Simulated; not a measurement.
# YSe: what the fields show

The calculation's input:

```
crystal:
  lattice:
    - [0.0, 2.8703846563, 2.8703846563]
    - [2.8703846563, 0.0, 2.8703846563]
    - [2.8703846563, 2.8703846563, 0.0]
  atoms:
    - { symbol: "Y", position_ang: [2.870384656, 2.870384656, 2.870384656] }
    - { symbol: Se, position_ang: [0.0, 0.0, 0.0] }
hamiltonian:
  xc: b3lyp5
  pseudopotentials: { kind: paw }
  dispersion: d3bj
kpoints:
  mp_grid: { grid: [5, 5, 5] }
scf:
  occupations: { method: fermi_dirac, width: 0.01 }
output:
  forces: true
  stress: true
  eigenvalues: true
  write_density: true
  write_potential: true
  elf: true
  volumetric_format: npy
```

Launched as:

```sh
dft run input.yaml --threads 1 --pin off --max-ram 2560MiB --backend cpu --events-out ev --progress --plain --runs-dir out
```

Below, planes, directions and counts refer to the conventional cell (a = 5.74 Å, b = 5.74 Å, c = 5.74 Å, α = 90.00°, β = 90.00°, γ = 90.00°).

Space group Fm-3m; computed pressure about −2 GPa in this cell.

These are results of an electronic-structure code, Kohn-Sham DFT of a periodic cell, B3LYP5 with D3(BJ), built-in PAW, not measurements.

Core electrons are frozen (PAW), and the valence fields are smoothed inside the atomic spheres.

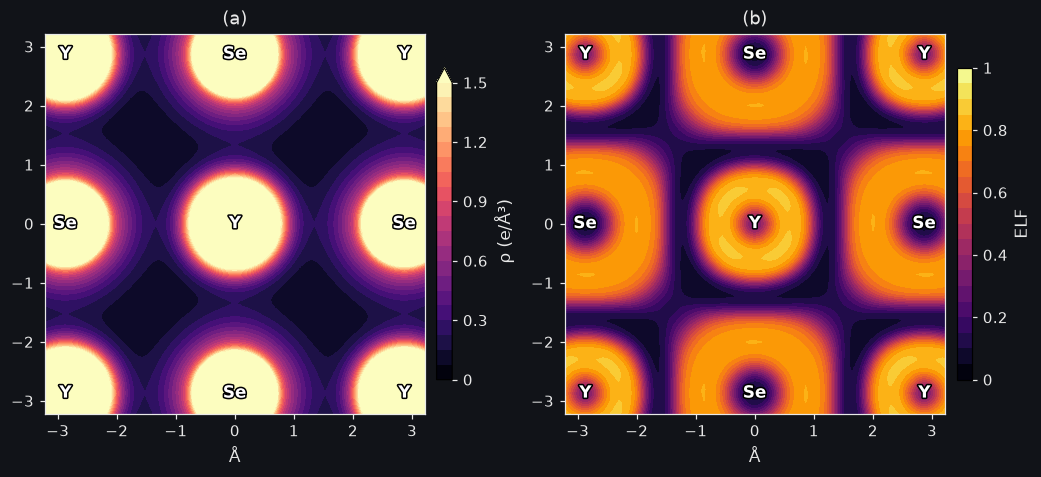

Figure 1. (a) valence pseudo-density; (b) electron localisation function on the (001) plane of the conventional cell.

Q: Describe what can be read from this map.

A: Atoms in the plane: Y and Se. Y–Se (2.87 Å): the density is about 0.24 e/Å³ at the midpoint; the ELF is about 0.25 at the midpoint: no localised pair shows between them. Between the atoms the lowest density in this plane is 0.08 e/Å³. The features right at Y lie inside the PAW spheres, where the map follows smoothed inner orbitals and isn't to be read closely.

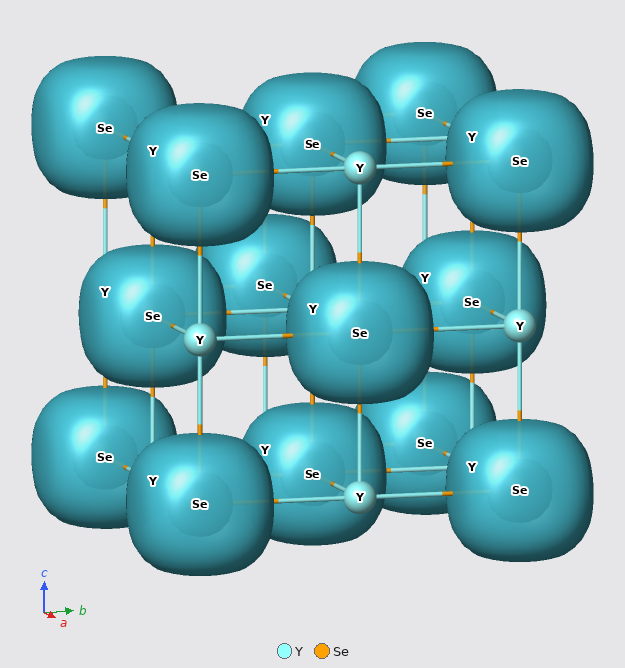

Figure 2. Isosurface of the electron localisation function at 0.65 (cyan), seen slightly off an axis. Core shells and regions of very low density are left out. Sticks mark near contacts.

Q: Describe the localisation domains.

A: The surface consists of four regions wrapped around Se (the valence shell of each), counted in one cell of 8 atoms. Any copies at cell faces, edges or corners count once.

Q: Does the calculation make it a metal, or give it a gap?

A: It is gapless in this calculation (a metal or semimetal).

Run time: the B3LYP5+D3(BJ) single point behind this (2 atoms in its input) took 30 s (wall time) on one thread of Arm Neoverse V1, with a peak memory of 0.98 GiB. The host was shared, and the program was a development build.
